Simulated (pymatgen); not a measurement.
# Which substance is it?

The powder pattern below belongs to one of these crystals of the face-centred cubic type: Ni (a = 3.52 Å), Pb (a = 4.95 Å), Au (a = 4.08 Å) or Rh (a = 3.80 Å). It was simulated for Cu Kα₁ radiation (1.5406 Å). Which one?

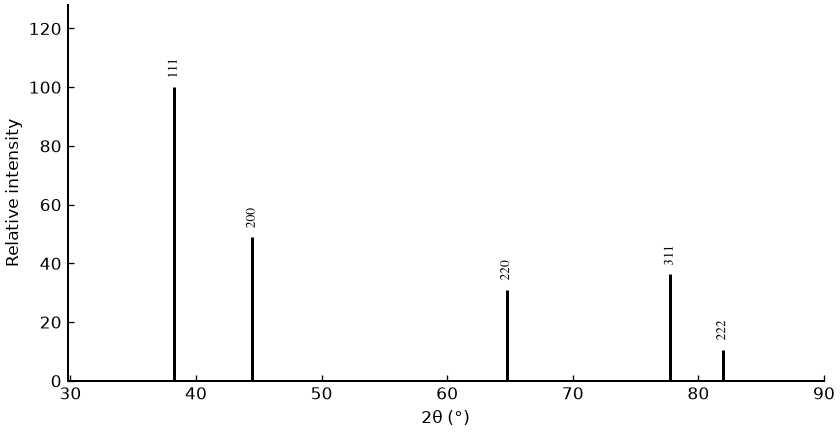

**Answer.** (311) stands at 2θ = 77.76°, so d = 1.5406 / (2 sin 38.880°) = 1.227 Å and a = d√11 = 4.07 Å. That is Au.

Run time: 3.5 s on 1 thread of Arm Neoverse N1, shared host (pymatgen, X-ray powder pattern, Au).
